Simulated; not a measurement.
# Formation energy of Mg_i in MgH₂

A Mg interstitial, placed in a void with 6 neighbours (Mg_i) in MgH₂ (Pbcn), in a supercell of 96 atoms, by PBEsol. Zero on the horizontal axis is the valence edge.

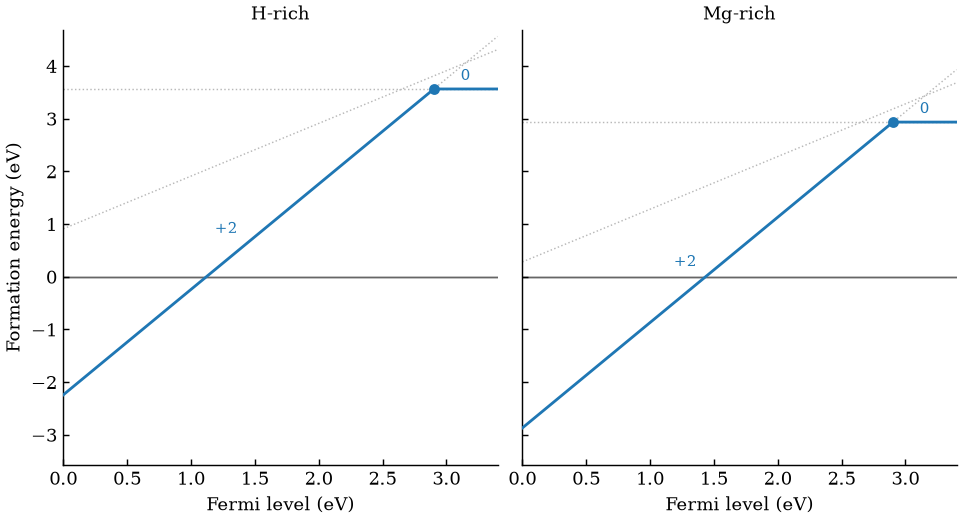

From the valence edge to the conduction edge the lowest charge state goes +2 → 0. The transition level is ε(+2/0) = 2.90 eV above the valence edge. +1 is never the lowest state: the defect goes from +2 straight to 0, which is called negative-U behaviour. Going from H-rich to Mg-rich conditions lowers all formation energies by 0.63 eV and leaves the transition levels where they are. Dotted lines continue the other charge states. Under H-rich and Mg-rich conditions the energy falls below zero for some positions of the Fermi level, where the crystal would take up the defect by itself. Each limit is set by that element alone; where another compound of these elements is stable, the true range is narrower. Charge states from +2 to −1 were run. In charge state −1 carriers would sit in a band of the host, so it is left out. Only this site was run; in some charge states another one may be lower. Charged states carry corrections for the periodic images and the potential's zero, of up to 1.06 eV. The gap of 3.40 eV is that of PBEsol, which is as a rule too small; with a hybrid functional levels can move by an eV or more too. Whether MgH₂ takes this structure at room conditions isn't tested here.

Unless a measurement is named, the values are calculated.

Wall times in the study that this comes from, which may hold more runs than are used here, all on 4 threads of Arm Neoverse V1, shared host:

| run | level | formula | atoms | charge | k-mesh | cutoff | runs | wall time |
| --- | --- | --- | --- | --- | --- | --- | --- | --- |
| relaxation of atoms | PBEsol, spin-polarised | Mg33H64 | 97 | -1 | 1×1×1 | 420 eV | 1 | 6.4 min |
| relaxation of atoms | PBEsol | Mg33H64 | 97 | 0 | 1×1×1 | 420 eV | 1 | 4.3 min |
| relaxation of atoms | PBEsol, spin-polarised | Mg33H64 | 97 | +1 | 1×1×1 | 420 eV | 1 | 1.8 min |
| relaxation of atoms | PBEsol | Mg33H64 | 97 | +2 | 1×1×1 | 420 eV | 1 | 52 s |
| relaxation of atoms | PBEsol | MgH2 | 24 | 0 | 2×1×2 | 420 eV | 1 | 2 s |
| SCF and bands | PBEsol | MgH2 | 12 | 0 | 6×5×6 | 420 eV | 2 | 11 s each |
| SCF and fields at the nuclei, from a saved state | PBEsol, spin-polarised | Mg33H64 | 97 | -1 | 2×2×2 | 420 eV | 1 | 3.8 min |
| SCF, from a saved state | PBEsol | Mg33H64 | 97 | 0 | 2×2×2 | 420 eV | 4 | 64 to 94 s each |
| SCF and fields at the nuclei, from a saved state | PBEsol, spin-polarised | Mg33H64 | 97 | +1 | 2×2×2 | 420 eV | 1 | 2.9 min |
| SCF, from a saved state | PBEsol | Mg33H64 | 97 | +2 | 2×2×2 | 420 eV | 1 | 79 s |
| SCF | PBEsol | MgH2 | 24 | 0 | 4×2×4 | 420 eV | 1 | 1.5 s |
| place-levels (post-processing) | PBEsol | Mg33H64 | 97 | 0 | – | – | 1 | 0.57 s |

Each time is that of one step. Some steps read the files of earlier runs, which need not all be listed here.
